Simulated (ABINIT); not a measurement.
# Beyond one shot: KF (Pm-3m)

Aim: iterate the self-energy on KF (Pm-3m) and follow the gap from cycle to cycle.

Main program and level: ABINIT 10.8.3; LDA and many-body steps on it, plane waves.

**1. Set-up**

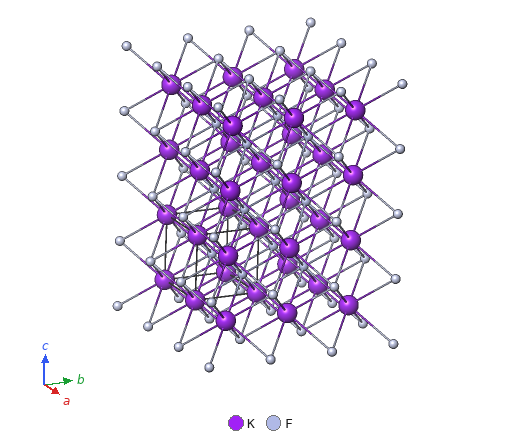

Start, viewed slightly off an axis; potassium purple, fluorine light blue. 2×2×3 cells are drawn. Some periodic images of atoms are drawn too.

The cell and positions are those that the Materials Project relaxed with its own functionals (PBE, PBE+U or r2SCAN), kept fixed. This is not the form that KF usually takes at ambient conditions.

**2. Empty states on the mesh, 4×4×4 mesh, 44 bands**

This step: ABINIT 10.8.3; DFT, LDA, plane waves, norm-conserving pseudopotentials.

The sums over transitions need many empty states on a uniform mesh; this step solves for them.

Contents of run.abi:

```
acell 3*1.0 Angstrom
rprim 
  3.258955000000 0.000000000000 0.000000000000
  0.000000000000 3.258955000000 0.000000000000
  0.000000000000 0.000000000000 3.258955000000
ntypat 2
znucl 19 9
natom 2
typat 1 2
xred 
  0.000000000000 0.000000000000 0.000000000000
  0.500000000000 0.500000000000 0.500000000000
pp_dirpath "pseudos"
pseudos "K.upf, F.upf"
ecut 36
ngkpt 4 4 4
nshiftk 1
shiftk 0 0 0
kptopt 1
chksymbreak 0
iscf -2
irdden 1
istwfk *1
nband 44
nbdbuf 4
tolwfr 1e-09
nstep 60
prtvol 0
indata_prefix "in"
outdata_prefix "out"
tmpdata_prefix "tmp"
```

Run with:

```
$ OMP_NUM_THREADS=1 mpirun -n 4 abinit run.abi > log
```

Numbers of over 12 decimals in the logs are rounded to 6 here.

Log:

```text
.Version 10.8.3 of ABINIT. v10.8.2 released Aug 2026.

 Symmetries : space group Pm -3 m (#221); Bravais cP (primitive cubic)
[... echo of the input left out ...]
== DATASET  1 ==================================================================
-   mpi_nproc: 4, omp_nthreads: 1 (-1 if OMP is not activated)

--- !DatasetInfo
iteration_state: {dtset: 1, }
dimensions: {natom: 2, nkpt: 10, mband: 44, nsppol: 1, nspinor: 1, nspden: 1, mpw: 2469, }
cutoff_energies: {ecut:  36.0, pawecutdg:  -1.0, }
[...]
1.16254    1.16254    1.22717    1.22717    1.37807    1.47519    1.47519    1.47519
   1.71862    1.71862    1.71862    1.74763    1.74763    1.74763    1.85958    2.01439
   2.01439    2.13559    2.17048    2.17050
 prteigrs : prtvol=0 or 1, do not print more k-points.

== END DATASET(S) ==============================================================
================================================================================

 -outvars: echo values of variables after computation  --------
            nband          44
             nkpt          10
          spgroup         221
 [... the other variables as echoed above ...]

 Calculation completed.
```

Run time: 5.5 s. Hardware: 4 MPI ranks of Arm Neoverse V2, shared host; peak memory 0.27 GiB.

This step gave:

```yaml
gap: 5.937 eV
k_of_the_valence_top: 0.5, 0.5, 0
k_of_the_conduction_bottom: 0, 0, 0
least_direct_gap: 5.988 eV
k_points_computed: 10
lowest_point_of_the_top_converged_band_above_the_valence_top: 48.82 eV
```

On this mesh the gap is 5.937 eV.

The density comes from a self-consistent run that is not shown.

**3. Screening, 4×4×4 mesh, 40 bands, screening to 106.1 eV**

The RPA dielectric matrix is built and inverted for each q.

This step: RPA screening on LDA, plane waves, norm-conserving pseudopotentials.

run.abi: that of step 2 with these lines changed.

```diff
@@ -20,10 +20,11 @@
 chksymbreak 0
-iscf -2
-irdden 1
 istwfk *1
-nband 44
-nbdbuf 4
-tolwfr 1e-09
-nstep 60
-prtvol 0
+occopt 1
+irdwfk 1
+optdriver 3
+nband 40
+ecuteps 3.9
+inclvkb 2
+awtr 1
+symchi 1
 indata_prefix "in"
```

Log:

```text
.Version 10.8.3 of ABINIT. v10.8.2 released Aug 2026.

 Symmetries : space group Pm -3 m (#221); Bravais cP (primitive cubic)
[... echo of the input left out ...]
== DATASET  1 ==================================================================
-   mpi_nproc: 4, omp_nthreads: 1 (-1 if OMP is not activated)

--- !DatasetInfo
iteration_state: {dtset: 1, }
dimensions: {natom: 2, nkpt: 10, mband: 40, nsppol: 1, nspinor: 1, nspden: 1, mpw: 2469, }
cutoff_energies: {ecut:  36.0, pawecutdg:  -1.0, }
electrons: {nelect:   1.60000000E+01, charge:   0.00000000E+00, occopt:   1.00000000E+00, tsmear:   1.00000000E-02, }

 SCREENING: Calculation of the susceptibility and dielectric matrices

 Based on a program developped by R.W. Godby, V. Olevano, G. Onida, and L. Reining.
 Incorporated in ABINIT by V. Olevano, G.-M. Rignanese, and M. Torrent.
.Using double precision arithmetic ; gwpc =  8

[... cell and pseudopotentials left out ...]
--------------------------------------------------------------------------------

 ==== K-mesh for the wavefunctions ====
 Number of points in the irreducible wedge :    10
[... list of points left out ...]
 Together with 48 symmetry operations and time-reversal symmetry
 yields    64 points in the full Brillouin Zone.

 ==== Q-mesh for the screening function ====
 Number of points in the irreducible wedge :    10
[... list of points left out ...]
 Together with 48 symmetry operations and time-reversal symmetry
 yields    64 points in the full Brillouin Zone.

 setmesh: FFT mesh size selected  =    24x   24x   24
          total number of points  =        13824

 vcoul_init : cutoff-mode = AUXILIARY_FUNCTION
 q-points for optical limit:   1
     1)      0.000010    0.000020    0.000030

- screening: taking advantage of time-reversal symmetry
- Maximum band index for partially occupied states nbvw = 8
- Remaining bands to be divided among processors   nbcw = 32
- Number of bands treated by each node ~8

 Number of electrons calculated from density =   16.0000; Expected =   16.0000
 average of density, n =  0.068500
 r_s =    1.5161
 omega_plasma =   25.2464 [eV]

 calculating chi0 at frequencies [eV] :
  1    0.000000E+00    0.000000E+00
  2    0.000000E+00    2.524642E+01

--------------------------------------------------------------------------------
  q-point number  1        q = ( 0.000000, 0.000000, 0.000000) [r.l.u.]
--------------------------------------------------------------------------------
[... chi0 elements left out ...]
 For q-point:  0.000010 0.000020 0.000030
  dielectric constant =   2.0988
  dielectric constant without local fields =   2.2974

  Average fulfillment of the sum rule on Im[epsilon] for q-point    1 :     43.18  [%]
[... wings left out ...]
  q-point number  2        q = ( 0.250000, 0.000000, 0.000000) [r.l.u.]
--------------------------------------------------------------------------------
[... chi0 elements left out ...]
  Average fulfillment of the sum rule on Im[epsilon] for q-point    2 :     59.49  [%]

 [... 8 further q-points ...]
```

It took 5.5 s on 4 MPI ranks; peak memory 0.47 GiB.

This step gave:

```
ε∞ with local fields, on this mesh, along the program's q direction : 2.099
the same without local fields                                       : 2.297
plasma frequency                                                    : 25.25 eV
plane waves in the screening matrix                                 : 81
```

Local fields lower ε∞ by 9 %. On a Γ-centred mesh this coarse the value itself is usually too large, while a short band sum pulls it down.

**4. G0W0**

The self-energy is evaluated for the states that the input lists, and the levels follow from it, in one-shot runs by the linearised quasiparticle equation.

This step: G0W0 on LDA, plane waves, norm-conserving pseudopotentials.

run.abi: that of step 3 with these lines changed.

```diff
@@ -23,8 +23,17 @@
 irdwfk 1
-optdriver 3
+optdriver 4
 nband 40
+gwcalctyp 0
+ecutsigx 36
+symsigma 1
+nkptgw 2
+kptgw 
+  0.5000000000 0.5000000000 0.0000000000
+  0.0000000000 0.0000000000 0.0000000000
+bdgw 
+  6 10
+  6 11
 ecuteps 3.9
-inclvkb 2
-awtr 1
-symchi 1
+irdscr 1
+ppmodel 1
 indata_prefix "in"
```

Log:

```text
.Version 10.8.3 of ABINIT. v10.8.2 released Aug 2026.

 Symmetries : space group Pm -3 m (#221); Bravais cP (primitive cubic)
[... echo of the input left out ...]
== DATASET  1 ==================================================================
-   mpi_nproc: 4, omp_nthreads: 1 (-1 if OMP is not activated)

--- !DatasetInfo
iteration_state: {dtset: 1, }
dimensions: {natom: 2, nkpt: 10, mband: 40, nsppol: 1, nspinor: 1, nspden: 1, mpw: 2469, }
cutoff_energies: {ecut:  36.0, pawecutdg:  -1.0, }
electrons: {nelect:   1.60000000E+01, charge:   0.00000000E+00, occopt:   1.00000000E+00, tsmear:   1.00000000E-02, }

 SIGMA: Calculation of the GW corrections

 Based on a program developped by R.W. Godby, V. Olevano, G. Onida, and L. Reining.
 Incorporated in ABINIT by V. Olevano, G.-M. Rignanese, and M. Torrent.
.Using double precision arithmetic ; gwpc =  8

[... cell and pseudopotentials left out ...]
--------------------------------------------------------------------------------

 ==== K-mesh for the wavefunctions ====
 Number of points in the irreducible wedge :    10
[... list of points left out ...]
 Together with 48 symmetry operations and time-reversal symmetry
 yields    64 points in the full Brillouin Zone.

 ==== Q-mesh for screening function ====
 Number of points in the irreducible wedge :    10
[... list of points left out ...]
 Together with 48 symmetry operations and time-reversal symmetry
 yields    64 points in the full Brillouin Zone.

 vcoul_init : cutoff-mode = AUXILIARY_FUNCTION
 q-points for optical limit:   1
     1)      0.000010    0.000020    0.000030
 setmesh: FFT mesh size selected  =    36x   36x   36
          total number of points  =        46656

 Number of electrons calculated from density =   16.0000; Expected =   16.0000
 average of density, n =  0.068500
 r_s =    1.5161
 omega_plasma =   25.2464 [eV]

 === KS Band Gaps ===
  >>>> For spin  1
   Minimum direct gap =   5.9874 [eV], located at k-point      :   0.0000  0.0000  0.0000
   Fundamental gap    =   5.9367 [eV], Top of valence bands at :   0.5000  0.5000  0.0000
                                       Bottom of conduction at :   0.0000  0.0000  0.0000
 SIGMA fundamental parameters:
 PLASMON POLE MODEL  1
 number of plane-waves for SigmaX                 2469
 number of plane-waves for SigmaC and W             81
 number of plane-waves for wavefunctions          2469
 number of bands                                    40
 number of independent spin polarizations            1
 number of spinorial components                      1
 number of k-points in IBZ                          10
 number of q-points in IBZ                          10
 number of symmetry operations                      48
 number of k-points in BZ                           64
 number of q-points in BZ                           64
 number of frequencies for dSigma/dE                 9
 frequency step for dSigma/dE [eV]                0.25
 number of omega for Sigma on real axis              0
 max omega for Sigma on real axis  [eV]           0.00
 zcut for avoiding poles [eV]                     0.10

 EPSILON^-1 parameters (SCR file):
 dimension of the eps^-1 matrix on file             81
 dimension of the eps^-1 matrix used                81
 number of plane-waves for wavefunctions          2469
 number of bands                                    40
 number of q-points in IBZ                          10
 number of frequencies                               2
 number of real frequencies                          1
 number of imag frequencies                          1

 matrix elements of self-energy operator (all in [eV])

 Perturbative Calculation

--- !SelfEnergy_ee
iteration_state: {dtset: 1, }
kpoint     : [   0.500,    0.500,    0.000, ]
spin       : 1
KS_gap     :    8.292
QP_gap     :   13.099
Delta_QP_KS:    4.807
data: !SigmaeeData |
     Band     E0 <VxcDFT>   SigX SigC(E0)      Z dSigC/dE  Sig(E)    E-E0       E
        6   0.146 -20.671 -28.402   4.949   0.811  -0.233 -22.927  -2.256  -2.110
        7   0.146 -20.671 -28.402   4.949   0.811  -0.233 -22.927  -2.256  -2.110
        8   0.768 -21.873 -29.688   5.186   0.808  -0.238 -23.997  -2.125  -1.357
        9   9.060 -11.169  -5.336  -2.813   0.888  -0.126  -8.487   2.682  11.742
       10   9.526 -10.662  -4.631  -2.992   0.888  -0.127  -7.965   2.697  12.224

--- !SelfEnergy_ee
iteration_state: {dtset: 1, }
kpoint     : [   0.000,    0.000,    0.000, ]
spin       : 1
KS_gap     :    5.987
QP_gap     :   10.014
Delta_QP_KS:    4.026
data: !SigmaeeData |
     Band     E0 <VxcDFT>   SigX SigC(E0)      Z dSigC/dE  Sig(E)    E-E0       E
        6   0.717 -21.747 -29.513   5.128   0.809  -0.236 -23.881  -2.134  -1.417
        7   0.717 -21.747 -29.513   5.128   0.809  -0.236 -23.881  -2.134  -1.417
        8   0.717 -21.747 -29.513   5.128   0.809  -0.236 -23.881  -2.134  -1.417
        9   6.705 -10.046  -4.987  -2.930   0.889  -0.125  -8.153   1.893   8.597
       10   8.882 -10.760  -4.750  -2.866   0.889  -0.125  -7.965   2.794  11.676
       11   8.882 -10.760  -4.750  -2.866   0.889  -0.125  -7.965   2.794  11.676

== END DATASET(S) ==============================================================
================================================================================

 -outvars: echo values of variables after computation  --------
           etotal      0.0000000000E+00
            nband          40
             nkpt          10
          spgroup         221
 [... the other variables as echoed above ...]

 Calculation completed.
```

It took 2.7 s on 4 MPI ranks; peak memory 0.13 GiB.

Numbers from this step:

| Property | Result |
| --- | --- |
| G0W0 gap on the points computed | 9.954 eV |
| starting gap on the mesh | 5.937 eV |
| k of the valence top | 0.5, 0.5, 0 |
| k of the conduction bottom | 0, 0, 0 |
| Z at the valence top | 0.808 |
| Z at the conduction bottom | 0.889 |
| least direct G0W0 gap on the computed points | 10.01 eV |

The gap on the mesh goes from 5.94 eV to 9.95 eV, a correction of +4.02 eV.

**5. evGW0, cycle 1**

This step: evGW0 on LDA, plane waves, norm-conserving pseudopotentials.

run.abi: that of step 4 with these lines changed.

```diff
@@ -25,12 +25,28 @@
 nband 40
-gwcalctyp 0
+gwcalctyp 10
 ecutsigx 36
 symsigma 1
-nkptgw 2
+nkptgw 10
 kptgw 
+  0.0000000000 0.0000000000 0.0000000000
+  0.2500000000 0.0000000000 0.0000000000
+  0.5000000000 0.0000000000 0.0000000000
+  0.2500000000 0.2500000000 0.0000000000
+  0.5000000000 0.2500000000 0.0000000000
   0.5000000000 0.5000000000 0.0000000000
-  0.0000000000 0.0000000000 0.0000000000
+  0.2500000000 0.2500000000 0.2500000000
+  0.5000000000 0.2500000000 0.2500000000
+  0.5000000000 0.5000000000 0.2500000000
+  0.5000000000 0.5000000000 0.5000000000
 bdgw 
-  6 10
-  6 11
+  1 14
+  1 14
+  1 14
+  1 14
+  1 14
+  1 14
+  1 14
+  1 14
+  1 14
+  1 14
 ecuteps 3.9
```

Log:

```text
.Version 10.8.3 of ABINIT. v10.8.2 released Aug 2026.

 Symmetries : space group Pm -3 m (#221); Bravais cP (primitive cubic)
[... echo of the input left out ...]
== DATASET  1 ==================================================================
-   mpi_nproc: 4, omp_nthreads: 1 (-1 if OMP is not activated)

--- !DatasetInfo
iteration_state: {dtset: 1, }
dimensions: {natom: 2, nkpt: 10, mband: 40, nsppol: 1, nspinor: 1, nspden: 1, mpw: 2469, }
cutoff_energies: {ecut:  36.0, pawecutdg:  -1.0, }
electrons: {nelect:   1.60000000E+01, charge:   0.00000000E+00, occopt:   1.00000000E+00, tsmear:   1.00000000E-02, }

 SIGMA: Calculation of the GW corrections

 Based on a program developped by R.W. Godby, V. Olevano, G. Onida, and L. Reining.
 Incorporated in ABINIT by V. Olevano, G.-M. Rignanese, and M. Torrent.
.Using double precision arithmetic ; gwpc =  8

[... cell and pseudopotentials left out ...]
--------------------------------------------------------------------------------

 ==== K-mesh for the wavefunctions ====
 Number of points in the irreducible wedge :    10
[... list of points left out ...]
 Together with 48 symmetry operations and time-reversal symmetry
 yields    64 points in the full Brillouin Zone.

 ==== Q-mesh for screening function ====
 Number of points in the irreducible wedge :    10
[... list of points left out ...]
 Together with 48 symmetry operations and time-reversal symmetry
 yields    64 points in the full Brillouin Zone.

 vcoul_init : cutoff-mode = AUXILIARY_FUNCTION
 q-points for optical limit:   1
     1)      0.000010    0.000020    0.000030
 setmesh: FFT mesh size selected  =    36x   36x   36
          total number of points  =        46656

 Number of electrons calculated from density =   16.0000; Expected =   16.0000
[...]
QP_gap     :   14.970
Delta_QP_KS:    5.101
data: !SigmaeeData |
     Band     E_DFT   <VxcDFT>   E(N-1)  <Hhartree>   SigX  SigC[E(N-1)]    Z     dSigC/dE  Sig[E(N)]  DeltaE  E(N)_pert E(N)_diago
[...]
--- !SelfEnergy_ee
iteration_state: {dtset: 1, }
kpoint     : [   0.500,    0.500,    0.500, ]
spin       : 1
KS_gap     :   11.356
QP_gap     :   16.805
Delta_QP_KS:    5.449
data: !SigmaeeData |
     Band     E_DFT   <VxcDFT>   E(N-1)  <Hhartree>   SigX  SigC[E(N-1)]    Z     dSigC/dE  Sig[E(N)]  DeltaE  E(N)_pert E(N)_diago
[...]
13    15.542    -9.866    15.542    25.408    -3.829    -3.463     0.873    -0.146    -7.620     2.246    17.789    18.117
       14    15.542    -9.866    15.542    25.408    -3.829    -3.463     0.873    -0.146    -7.620     2.246    17.789    18.117

 New Fermi energy :        1.281142E-01 Ha ,    3.486165E+00 eV
 New Exchange energy :    -8.421406E+00 Ha ,   -2.291581E+02 eV

 === QP Band Gaps ===
  >>>> For spin  1
   Minimum direct gap =  10.7544 [eV], located at k-point      :   0.0000  0.0000  0.0000
   Fundamental gap    =  10.6952 [eV], Top of valence bands at :   0.5000  0.5000  0.0000
                                       Bottom of conduction at :   0.0000  0.0000  0.0000

 writing QP data on file : out_QPS

 Convergence of QP corrections
 >>>>> For spin  1 <<<<<
.  kptgw no:  1; Maximum DeltaE = (  -4.244   0.006) for band index:  2
.  kptgw no:  2; Maximum DeltaE = (   4.194  -0.000) for band index: 14
.  kptgw no:  3; Maximum DeltaE = (   4.254  -0.000) for band index: 14
[...]
.  kptgw no:  9; Maximum DeltaE = (  -4.228  -0.027) for band index:  2
.  kptgw no: 10; Maximum DeltaE = (  -4.128  -0.003) for band index:  2

== END DATASET(S) ==============================================================
================================================================================

 -outvars: echo values of variables after computation  --------
           etotal      0.0000000000E+00
            nband          40
             nkpt          10
          spgroup         221
 [... the other variables as echoed above ...]

 Calculation completed.
```

Run time: 18 s. Hardware: 4 MPI ranks; peak memory 0.88 GiB; 71 s of CPU time.

Numbers from this step:

* quasiparticle gap on the mesh: 10.70 eV
* gap of the density functional on the mesh: 5.937 eV
* k of the valence top: 0.5, 0.5, 0
* k of the conduction bottom: 0, 0, 0
* Z at the valence top: 0.808
* Z at the conduction bottom: 0.889
* least direct quasiparticle gap on the computed points: 10.75 eV

Against G0W0 in ABINIT (4×4×4 mesh, 40 bands, screening to 106.1 eV, Godby-Needs plasmon pole), the gap moves by +0.741 eV. This first cycle still uses the starting levels; it takes the full correction, at all points of the mesh, and its linearised value is 9.954 eV.

**6. evGW0, cycle 2**

The corrected levels of the last cycle go back in.

run.abi: that of step 5 with these lines changed.

```diff
@@ -54,2 +54,3 @@
 ppmodel 1
+irdqps 1
 indata_prefix "in"
```

Log:

```text
.Version 10.8.3 of ABINIT. v10.8.2 released Aug 2026.

 Symmetries : space group Pm -3 m (#221); Bravais cP (primitive cubic)
[... echo of the input left out ...]
== DATASET  1 ==================================================================
-   mpi_nproc: 4, omp_nthreads: 1 (-1 if OMP is not activated)

--- !DatasetInfo
iteration_state: {dtset: 1, }
dimensions: {natom: 2, nkpt: 10, mband: 40, nsppol: 1, nspinor: 1, nspden: 1, mpw: 2469, }
cutoff_energies: {ecut:  36.0, pawecutdg:  -1.0, }
[...]
.  kptgw no:  3; Maximum DeltaE = (   1.257   0.286) for band index:  2
[...]
.  kptgw no:  9; Maximum DeltaE = (   1.062  -0.041) for band index:  2
.  kptgw no: 10; Maximum DeltaE = (   1.114  -0.244) for band index:  2

== END DATASET(S) ==============================================================
================================================================================

 -outvars: echo values of variables after computation  --------
           etotal      0.0000000000E+00
            nband          40
             nkpt          10
          spgroup         221
 [... the other variables as echoed above ...]

 Calculation completed.
```

The job ended after 18 s (4 MPI ranks; peak memory 0.88 GiB).

This step gave:

| Quantity | Value |
| --- | --- |
| quasiparticle gap on the mesh | 10.60 eV |
| gap of the density functional on the mesh | 5.937 eV |
| k of the valence top | 0.5, 0.5, 0 |
| k of the conduction bottom | 0, 0, 0 |
| least direct quasiparticle gap on the computed points | 10.66 eV |

Against the cycle before, the gap moves by −0.093 eV.

[end of part 1 of 3]

[Paths, hosts, dates, memory and timing lines, banners, echoed tables and standing remarks are left out of the program output.]

[Logs are printed without paths, hosts, clocks, repeated set-up lines and the standing remarks that a program may print on its own settings, such as how far it seeks lower states.]

[Runs of the session that timed out or met a known fault of the program may be left out.]

[Hosts, paths, dates, database ids (printed as entryN), source tags and the programs' standing remarks are cut or masked in the printed files.]

[G0W0 gaps are taken among the corrected bands and points alone; a level outside them can change the order at an edge.]

[Where the unnamed code stands beside ABINIT at settings called matched, ABINIT's density can come from a denser mesh and the files from another edition; pairs whose starting gaps differed by over 0.03 eV were left out, so agreement reads better than it is.]
